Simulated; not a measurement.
**Collinear magnetic orders of EuIr2**

Aim: find out whether EuIr2 carries moments, and which collinear order costs least.

Program: an electronic-structure code. Level of theory: LDA with U = 6 eV on Eu f; plane-wave spin-polarised DFT, collinear, default PAW files, self-consistent single point. Results are calculated unless marked as measured.

**1. Set-up**

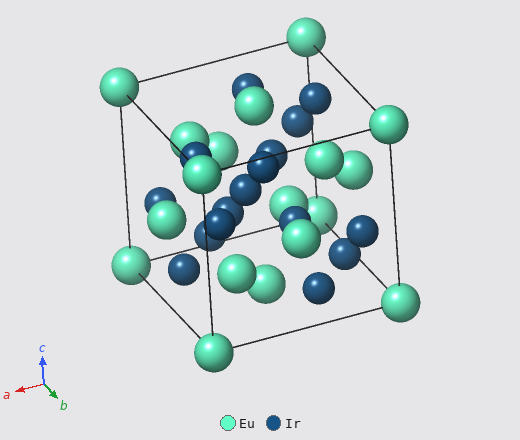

The cell as given, from a free direction (europium green, iridium blue). This picture shows the conventional cell, with its axes. Some periodic images of atoms are drawn too.

**2. Order 1, typed as ferro ++**

A self-consistent run from these starting moments shows which magnetic state they lead to.

All moments start parallel, the simplest order.

Input file input.yaml:

```yaml
crystal:
  lattice:
    - [0.0, 3.81706779, 3.81706779]
    - [3.81706779, 0.0, 3.81706779]
    - [3.81706779, 3.81706779, 0.0]
  atoms:
    - { symbol: Eu, position: [0.75, 0.75, 0.75], spin: 7.0 }
    - { symbol: Eu, position: [0.5, 0.5, 0.5], spin: 7.0 }
    - { symbol: Ir, position: [0.125, 0.625, 0.125] }
    - { symbol: Ir, position: [0.125, 0.125, 0.625] }
    - { symbol: Ir, position: [0.625, 0.125, 0.125] }
    - { symbol: Ir, position: [0.125, 0.125, 0.125] }
magnetization:
  spin_polarized: true
kpoints:
  mp_grid: { grid: [8, 8, 8] }
hamiltonian:
  xc: lda
  hubbard:
    sites: [{ species: Eu, l: f, u_eff: 6.0 }]
    projectors: ortho-atomic
scf:
  occupations: { method: fermi_dirac, width: 0.1 }
  lower_state_search: "off"
checkpoint:
  write: ground.run
  compress: false
  write_wavefunctions: false
  write_every: 100000
```

Started as:

```sh
$ dft run input.yaml --threads 4 --pin off --max-ram 8192MiB --backend cpu --events-out ev --progress --plain --runs-dir out
```

Numbers of over 12 decimals in the logs are rounded to 6 here.

The program printed:

```text
Engine: dft, aarch64-unknown-linux-gnu
Pseudopotentials: kind: paw
Pseudopotential: Eu, paw, valence charge 17, recommended cutoff 420 eV (normal), Eu.paw
Pseudopotential: Ir, paw, valence charge 17, recommended cutoff 420 eV (normal), Ir.paw
Functional definition: SPW92
  exchange = slater_x
  correlation = pw_c
Crystal: 6 atoms, lattice volume = 111.229 Å³
Basis set: ecut = 420 eV, 2109 PW (Γ)
Bands: 70, of which v1, the nominal top of the filled ones, is band 51 counted from 1 (50 counted from 0)
Symmetry: 48 space group operations
Space group: Fd-3m (ITA 227), of the structure as read, at distance tolerance 4.8e-5 Å
Magnetic group: BNS 227.128 (UNI 1630), of the structure as read, at distance tolerance 4.8e-5 Å
k-points: 29 of 512
Non-local potential: Eu, projectors of the file, l = 0: 3, l = 1: 2, l = 2: 2, l = 3: 3
Non-local potential: Ir, projectors of the file, l = 0: 3, l = 1: 2, l = 2: 2, l = 3: 1
PAW form: soft (Blöchl's): semilocal exchange-correlation on the pseudo side does not see the compensation charge
PAW frozen core: Eu, regenerated for the run's functional, and the local potential with it (the file was generated under x = pbe(κ = 0.804, μ = 0.219515), c = pbe(β = 0.066725))
PAW frozen core: Ir, regenerated for the run's functional, and the local potential with it (the file was generated under x = pbe(κ = 0.804, μ = 0.219515), c = pbe(β = 0.066725))
PAW one-centre angular grid: Eu, 590 points (default); XC on 64 Gauss nodes
PAW one-centre angular grid: Ir, 590 points (default); XC on 64 Gauss nodes
Initial density: superposition of atomic densities (chi_scale 0.1, normalization cell)
Starting moments: Σ|m| = 14 μB on 2 of 6 sites
Initial wavefunctions: pseudopotential atomic-orbital guess
Functional: x = slater, c = lda
SCF iter   1: F=—  HF=-63783.608569 eV  |F-HF|=—  |Δ(HF+E_count)|=         —  Δρ=2.72e-1 (↑2.72e-1 ↓2.08e-1)  dr2=8.25e0  dr2_m=5.81e1  M=14.389 μB ∫|m|=15.049 μB  β_m=1.00  ethr=3.10e-3  ⟨swp⟩=5.8  Hψ=13039  notcnv=0  defer=22
preconditioner: auto → Kerker (q_TF=auto, 2.689 Å⁻¹)  [metal: Δε(μ)=0.005 eV  Ē_g=9.838 eV  σ=0.100 eV  W_gap=0.01  n_scr=26 (ndim 8)  ℏωp=28.6 eV  f_vac=0.000  D(μ)=5.88/eV (n_scr^D=58)]
spin=Collinear: Kerker preconditioning applied to the charge; magnetization (m = ρ↑ − ρ↓) channel mixes plain (no charge-response kernel on spin).
SCF iter   2: F=—  HF=-63770.030413 eV  |F-HF|=—  |Δ(HF+E_count)|=    1.36e1  Δρ=4.53e-2 (↑4.53e-2 ↓2.10e-2)  dr2=1.54e0  dr2_m=8.68e-1  M=13.819 μB ∫|m|=14.870 μB  β_m=1.00  ethr=3.10e-3  ⟨swp⟩=3.3  Hψ=8912  notcnv=0  defer=366
SCF iter   3: F=—  HF=-63775.181915 eV  |F-HF|=—  |Δ(HF+E_count)|=    5.15e0  Δρ=8.59e-3 (↑8.59e-3 ↓6.78e-3)  dr2=9.26e-2  dr2_m=1.19e-2  M=13.476 μB ∫|m|=14.787 μB  β_m=1.00  ethr=1.51e-3  ⟨swp⟩=3.7  Hψ=8707  notcnv=0  defer=385
SCF iter   4: F=—  HF=-63781.283655 eV  |F-HF|=—  |Δ(HF+E_count)|=    6.10e0  Δρ=6.30e-3 (↑6.30e-3 ↓5.57e-3)  dr2=1.18e-1  dr2_m=4.08e-3  M=13.460 μB ∫|m|=14.842 μB  β_m=1.00  ethr=9.07e-5  ⟨swp⟩=2.6  Hψ=7590  notcnv=0  defer=382
SCF iter   5: F=—  HF=-63784.610838 eV  |F-HF|=—  |Δ(HF+E_count)|=    3.33e0  Δρ=2.17e-2 (↑2.17e-2 ↓5.61e-3)  dr2=5.83e-1  dr2_m=1.45e-1  M=13.063 μB ∫|m|=14.658 μB  β_m=0.30  ethr=9.07e-5  ⟨swp⟩=3.6  Hψ=7522  notcnv=0  defer=387
SCF iter   6: F=—  HF=-63785.652764 eV  |F-HF|=—  |Δ(HF+E_count)|=    1.04e0  Δρ=7.59e-3 (↑7.59e-3 ↓3.38e-3)  dr2=1.20e-1  dr2_m=7.68e-3  M=13.409 μB ∫|m|=14.852 μB  β_m=1.00  ethr=9.07e-5  ⟨swp⟩=3.0  Hψ=6793  notcnv=0  defer=388
SCF iter   7: F=—  HF=-63786.129402 eV  |F-HF|=—  |Δ(HF+E_count)|=   4.77e-1  Δρ=7.86e-3 (↑7.86e-3 ↓1.62e-3)  dr2=6.23e-2  dr2_m=1.88e-2  M=13.209 μB ∫|m|=14.768 μB  β_m=0.30  ethr=9.07e-5  ⟨swp⟩=3.1  Hψ=6094  notcnv=0  defer=382
SCF iter   8: F=—  HF=-63786.329410 eV  |F-HF|=—  |Δ(HF+E_count)|=   2.00e-1  Δρ=3.27e-3 (↑3.27e-3 ↓1.03e-3)  dr2=1.13e-2  dr2_m=3.61e-3  M=13.250 μB ∫|m|=14.797 μB  β_m=1.00  ethr=6.11e-5  ⟨swp⟩=2.0  Hψ=5534  notcnv=0  defer=382
SCF iter   9: F=—  HF=-63786.447469 eV  |F-HF|=—  |Δ(HF+E_count)|=   1.18e-1  Δρ=9.86e-4 (↑6.57e-4 ↓9.86e-4)  dr2=2.72e-3  dr2_m=1.09e-4  M=13.255 μB ∫|m|=14.823 μB  β_m=1.00  ethr=1.11e-5  ⟨swp⟩=2.0  Hψ=5203  notcnv=0  defer=382
SCF iter  10: F=—  HF=-63786.491334 eV  |F-HF|=—  |Δ(HF+E_count)|=   4.39e-2  Δρ=6.87e-4 (↑6.87e-4 ↓4.05e-4)  dr2=8.79e-5  dr2_m=2.97e-4  M=13.271 μB ∫|m|=14.839 μB  β_m=1.00  ethr=2.67e-6  ⟨swp⟩=2.0  Hψ=5571  notcnv=0  defer=382
SCF iter  11: F=—  HF=-63786.513226 eV  |F-HF|=—  |Δ(HF+E_count)|=   2.19e-2  Δρ=1.48e-4 (↑1.47e-4 ↓1.48e-4)  dr2=5.19e-5  dr2_m=8.11e-6  M=13.269 μB ∫|m|=14.838 μB  β_m=1.00  ethr=8.62e-8  ⟨swp⟩=2.4  Hψ=6649  notcnv=0  defer=382
SCF iter  12: F=—  HF=-63786.526150 eV  |F-HF|=—  |Δ(HF+E_count)|=   1.29e-2  Δρ=1.96e-4 (↑1.96e-4 ↓1.14e-4)  dr2=9.19e-6  dr2_m=2.40e-5  M=13.265 μB ∫|m|=14.837 μB  β_m=0.30  ethr=5.08e-8  ⟨swp⟩=2.6  Hψ=6246  notcnv=0  defer=383
Mixer restart at iter 12: flushing history
spin-set hold released at iteration 12 (site moments contracting): the magnetisation degrees of freedom join the quasi-Newton model from the next iteration; the mixer history was flushed
SCF iter  13: F=—  HF=-63786.532332 eV  |F-HF|=—  |Δ(HF+E_count)|=   6.18e-3  Δρ=1.97e-4 (↑1.97e-4 ↓1.62e-4)  dr2=1.16e-4  dr2_m=7.61e-6  M=13.270 μB ∫|m|=14.839 μB  β_m=0.65  ethr=9.01e-9  ⟨swp⟩=3.0  Hψ=7171  notcnv=0  defer=383
SCF iter  14: F=—  HF=-63786.539681 eV  |F-HF|=—  |Δ(HF+E_count)|=   7.35e-3  Δρ=2.39e-3 (↑2.39e-3 ↓4.01e-4)  dr2=6.47e-3  dr2_m=1.59e-3  M=13.241 μB ∫|m|=14.823 μB  β_m=0.44  ethr=9.01e-9  ⟨swp⟩=3.9  Hψ=9921  notcnv=0  defer=383
SCF iter  15: F=—  HF=-63786.538597 eV  |F-HF|=—  |Δ(HF+E_count)|=   1.08e-3  Δρ=2.10e-4 (↑2.10e-4 ↓1.19e-4)  dr2=1.00e-5  dr2_m=2.70e-5  M=13.266 μB ∫|m|=14.836 μB  β_m=0.72  ethr=9.01e-9  ⟨swp⟩=3.4  Hψ=9312  notcnv=0  defer=383
SCF iter  16: F=—  HF=-63786.538604 eV  |F-HF|=—  |Δ(HF+E_count)|=   6.92e-6  Δρ=1.32e-4 (↑1.32e-4 ↓4.03e-5)  dr2=9.82e-6  dr2_m=7.13e-6  M=13.266 μB ∫|m|=14.836 μB  β_m=0.86  ethr=9.01e-9  ⟨swp⟩=2.0  Hψ=5149  notcnv=0  defer=383
SCF iter  17: F=—  HF=-63786.538604 eV  |F-HF|=—  |Δ(HF+E_count)|=   1.25e-7  Δρ=2.07e-5 (↑2.07e-5 ↓7.31e-6)  dr2=8.56e-7  dr2_m=7.60e-8  M=13.266 μB ∫|m|=14.837 μB  β_m=0.89  ethr=9.01e-9  ⟨swp⟩=2.0  Hψ=4373  notcnv=0  defer=383
SCF iter  18: F=-63786.538603 eV  HF=-63786.538603 eV  |F-HF|=2.71e-9  |Δ(HF+E_count)|=   1.06e-7  Δρ=1.65e-6 (↑1.65e-6 ↓7.79e-7)  dr2=3.33e-9  dr2_m=8.95e-10  M=13.266 μB ∫|m|=14.837 μB  ethr=9.80e-11  ⟨swp⟩=10.9  Hψ=17548  notcnv=0
SCF 1 converged in 18 iterations: F = -63786.538603 eV  dr2 = 3.33e-9
  greatest PAW one-centre occupation: 1.001 electrons in one spin orbital (limit 2), on the Eu atom at site 1 (counted from 0), in its partial waves of l = 0
SCF converged after 18 iterations
Magnetization: 13.2662 μB (57.6331 up, 44.3669 down)
Absolute magnetization: 14.8373 μB (∫|ρ↑−ρ↓|, with the PAW one-centre terms)
Spin contamination: 0.7465 ħ² per cell (⟨S²⟩ above its minimum at these occupations)
Per-site moments (μB) at R_I (Å): [(6.844082, 1.305540), (6.844082, 1.305540), (-0.190821, 1.113368), (-0.190821, 1.113368), (-0.190821, 1.113368), (-0.190821, 1.113368)]
Free energy (F): -63786.538603 eV
Harris-Foulkes:  -63786.538603 eV  (|F-HF|=2.71e-9)
Internal energy: -63786.311964 eV  (E = F + TS)
E sigma→0 (E₀):  -63786.425284 eV
Entropy (-TS):   -0.226639 eV (-37.773 meV/atom)
Fermi energy:    18.967339 eV
--- Per-component energies (eV) ---
  E_band       = -449.061369
  E_kinetic    = 3203.319017
  E_local      = -8500.086108  (includes V_loc(G=0)·N_el)
  E_nonlocal   = 1283.451686
  E_hartree    = 3309.785143
  E_xc         = -1419.149303
  E_vxc        = -1607.257270  (∫ρ·V_xc dr)
  E_hubbard    = 0.969533  (on-site DFT+U / exact-exchange correction)
  E_vhub       = -39.318193  (the Hubbard potential's part of the band-sum identity)
  E_paw        = -48191.786458  (= ΣΔE_a)
  E_vpaw       = -1408.746695  (= ΣTr[D̂ρ^β])
  E_aug_tail   = 0.000155  (compensation charges beyond the density's cutoff)
  E_ewald      = -13476.731814
  E_core_change = 3.916186  (= ΣΔE_core)
  E_smearing   = -0.226639  (= −TS)
  E_closure    = 0.000000  (closes the sum)
  Σ components = -63786.538603   (vs F -63786.538603, Δ=0.00e0)
Occupation matrices written to <dir>
```

Run time: 11 s. Hardware: 4 threads of Arm Neoverse V2, shared host; peak memory 0.76 GiB; 41 s of CPU time.

Site moment by atom:

```tsv
atom	site moment (μB)
Eu1	6.84
Eu2	6.84
Ir3	-0.19
Ir4	-0.19
Ir5	-0.19
Ir6	-0.19
```

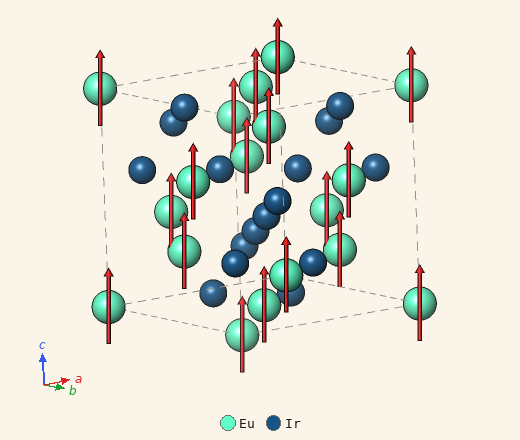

Site moment as arrows, the longest 6.84 μB. Up and down stand for the sign. Arrows give size and sign along the axis of quantisation, drawn up and down the page. Some periodic images of atoms are drawn too.

The run ends ferromagnetic, with moments up to 6.84 μB.

**3. Start 2: antiferro +−**

Now an order with opposed moments, at the same cutoff and smearing.

input.yaml, as its differences from that of step 2:

```diff
@@ -7,3 +7,3 @@
     - { symbol: Eu, position: [0.75, 0.75, 0.75], spin: 7.0 }
-    - { symbol: Eu, position: [0.5, 0.5, 0.5], spin: 7.0 }
+    - { symbol: Eu, position: [0.5, 0.5, 0.5], spin: -7.0 }
     - { symbol: Ir, position: [0.125, 0.625, 0.125] }
@@ -29 +29,6 @@
   write_every: 100000
+output:
+  write_density: true
+  write_potential: true
+  elf: true
+  volumetric_format: npy
```

The program printed:

```text
[...]
Crystal: 6 atoms, lattice volume = 111.229 Å³
Basis set: ecut = 420 eV, 2109 PW (Γ)
Bands: 70, of which v1, the nominal top of the filled ones, is band 51 counted from 1 (50 counted from 0)
Symmetry: 24 space group operations
[...]
k-points: 29 of 512 (time reversal used)
[...]
Starting moments: Σ|m| = 14 μB on 2 of 6 sites
Starting magnetic order: antiferromagnet; an inversion exchanges its spin sublattices: spin-degenerate at every k-point
[...]
SCF iter   1: F=—  HF=-63783.896207 eV  |F-HF|=—  |Δ(HF+E_count)|=         —  Δρ=2.43e-1 (↑2.43e-1 ↓2.43e-1)  dr2=8.28e0  dr2_m=5.84e1  M=-0.000 μB ∫|m|=14.496 μB  β_m=1.00  ethr=3.10e-3  ⟨swp⟩=4.8  Hψ=12448  notcnv=0  defer=110
[...]
SCF iter  18: F=-63786.476397 eV  HF=-63786.476397 eV  |F-HF|=1.46e-11  |Δ(HF+E_count)|=   9.18e-8  Δρ=1.08e-6 (↑1.08e-6 ↓8.32e-7)  dr2=2.44e-9  dr2_m=3.57e-10  M=0.000 μB ∫|m|=13.937 μB  ethr=9.80e-11  ⟨swp⟩=12.7  Hψ=19874  notcnv=0
SCF 1 converged in 18 iterations: F = -63786.476397 eV  dr2 = 2.44e-9
[...]
SCF converged after 18 iterations
Magnetization: 0.0000 μB (51.0000 up, 51.0000 down)
Absolute magnetization: 13.9398 μB (∫|ρ↑−ρ↓|, with the PAW one-centre terms)
[...]
Per-site moments (μB) at R_I (Å): [(6.812481, 1.305540), (-6.812478, 1.305540), (2.7766639011031276e-7, 1.113368), (2.776663898557599e-7, 1.113368), (2.7766638993544127e-7, 1.113368), (2.7766638960095717e-7, 1.113368)]
Free energy (F): -63786.476397 eV
[...]
Internal energy: -63786.240751 eV  (E = F + TS)
E sigma→0 (E₀):  -63786.358574 eV
Entropy (-TS):   -0.235646 eV (-39.274 meV/atom)
Fermi energy:    18.954110 eV
[...]
--- Band table (eV; the first three rows and the last of 58) ---
  k-point 0 ↑: bands = [... 47 lower, 18.7139, 18.7139, 19.3386, 19.3386, 20.2469, 20.2469, 20.2469, 20.3337, ... 15 higher]
  k-point 1 ↑: bands = [... 47 lower, 18.6956, 18.7234, 19.4958, 19.4958, 19.6043, 20.2006, 20.2006, 20.2080, ... 15 higher]
  k-point 2 ↑: bands = [... 47 lower, 18.7261, 18.7261, 18.7443, 19.1229, 19.1229, 20.2997, 20.8185, 20.8185, ... 15 higher]
  k-point 28 ↓: bands = [... 47 lower, 18.1410, 18.1839, 18.3363, 18.4873, 19.2101, 19.2747, 20.5142, 20.5305, ... 15 higher]
Occupation matrices written to <dir>
```

The job ended after 20 s (4 threads; peak memory 0.73 GiB).

Site moment by atom:

```tsv
atom	site moment (μB)
Eu1	6.81
Eu2	-6.81
Ir3	0.00
Ir4	0.00
Ir5	0.00
Ir6	0.00
```

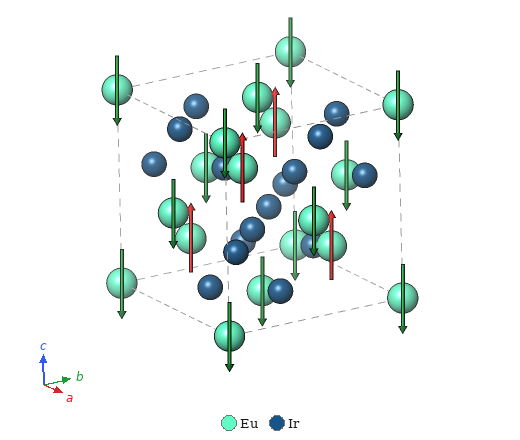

Site moment as arrows, the longest 6.81 μB. Up and down stand for the sign. Arrows give size and sign along the axis of quantisation, drawn up and down the page. The two directions have two colours. Some periodic images of atoms are drawn too.

The run ends antiferromagnetic, with moments up to 6.81 μB, 10.4 meV an atom above the first run in free energy.

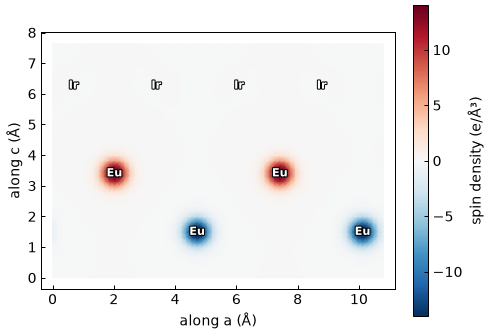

Spin density in the ac plane of a cell with a along [110], b along [-110] and c along [001] of the cube at fractional y = 0.000, with atoms of Eu and Ir within 0.2 Å of it. The map starts off the cell's origin, so that atoms lie inside it.

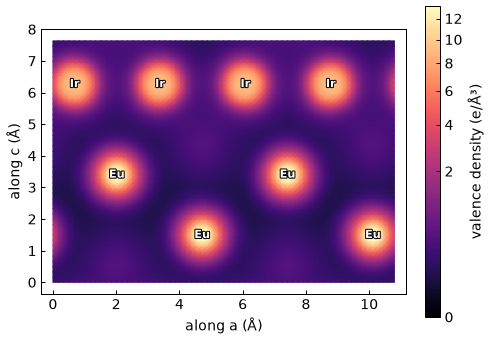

Valence density in the ac plane of a cell with a along [110], b along [-110] and c along [001] of the cube at fractional y = 0.000, with atoms of Eu and Ir within 0.2 Å of it. It is the smooth field of the valence electrons, not physical close to the nuclei. The map starts off the cell's origin, so that atoms lie inside it. The colour scale is stretched toward low values.

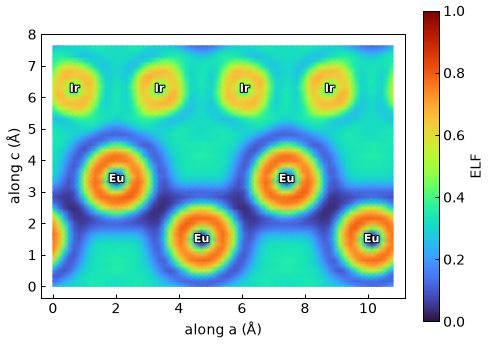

ELF in the ac plane of a cell with a along [110], b along [-110] and c along [001] of the cube at fractional y = 0.000, with atoms of Eu and Ir within 0.2 Å of it. It is the smooth field of the valence electrons, not physical close to the nuclei. The map starts off the cell's origin, so that atoms lie inside it.

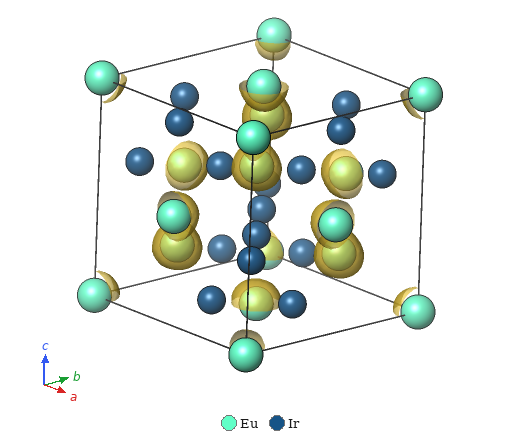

Surface of ELF = 0.71.

**4. Run 3 (antiferro q=(0,1/2,1/2) +−+−)**

Wavevectors q are in fractions of the reciprocal vectors of the first cell as typed.

This order needs a doubled cell of 12 atoms.

input.yaml, the sections that differ from step 3:

```yaml
crystal:
  lattice:
    - [0.0, 3.81706779, 3.81706779]
    - [7.63413558, 0.0, 7.63413558]
    - [7.63413558, 3.81706779, 3.81706779]
  atoms:
    - { symbol: Eu, position: [0.75, 0.0, 0.75], spin: 7.0 }
    - { symbol: Eu, position: [0.75, 0.5, 0.75], spin: -7.0 }
    - { symbol: Eu, position: [0.5, 0.0, 0.5], spin: 7.0 }
    - { symbol: Eu, position: [0.5, 0.5, 0.5], spin: -7.0 }
    - { symbol: Ir, position: [0.125, 0.25, 0.125] }
    - { symbol: Ir, position: [0.125, 0.75, 0.125] }
    - { symbol: Ir, position: [0.125, 0.75, 0.625] }
    - { symbol: Ir, position: [0.125, 0.25, 0.625] }
    - { symbol: Ir, position: [0.625, 0.0, 0.125] }
    - { symbol: Ir, position: [0.625, 0.5, 0.125] }
    - { symbol: Ir, position: [0.125, 0.0, 0.125] }
    - { symbol: Ir, position: [0.125, 0.5, 0.125] }
kpoints:
  mp_grid: { grid: [8, 4, 8] }
# magnetization, hamiltonian, scf, checkpoint: as in step 3
# output: removed
```

The program printed:

```text
[...]
Free energy (F): -127572.987601 eV
[...]
Internal energy: -127572.528204 eV  (E = F + TS)
E sigma→0 (E₀):  -127572.757903 eV
Entropy (-TS):   -0.459396 eV (-38.283 meV/atom)
Fermi energy:    18.955855 eV
[...]
Occupation matrices written to <dir>
[key lines of the parts left out:]
SCF converged after 18 iterations
Magnetization: 0.0000 μB (102.0000 up, 102.0000 down)
```

The job ended after 55 s (4 threads; peak memory 3.1 GiB).

Site moment by atom:

```tsv
atom	site moment (μB)
Eu1	6.82
Eu2	-6.82
Eu3	6.82
Eu4	-6.82
Ir5	0.00
Ir6	0.00
Ir7	0.00
Ir8	0.00
Ir9	0.03
Ir10	-0.03
Ir11	0.03
Ir12	-0.03
```

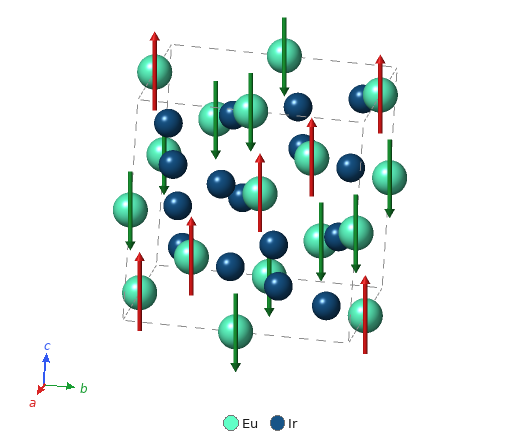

Site moment as arrows, the longest 6.82 μB. Up and down stand for the sign. Arrows give size and sign along the axis of quantisation, drawn up and down the page. The two directions have two colours. Some periodic images of atoms are drawn too.

The run ends antiferromagnetic, with moments up to 6.82 μB, 7.47 meV an atom above the first run in free energy.

(Continued in part 2 of 2.)

[Logs and program files are shortened in this print: banners, set-up blocks, solver, clock and traceback lines can be left out without a mark of their own.]

[Logs are printed without paths, hosts, clocks, repeated set-up lines and the standing remarks that a program may print on its own settings, such as how far it seeks lower states.]

[Hosts, paths, dates, database ids (printed as entryN), source tags and the programs' standing remarks are cut or masked in the printed files.]

[Where a cell is said to come from a database of computed structures, the database is the Materials Project.]
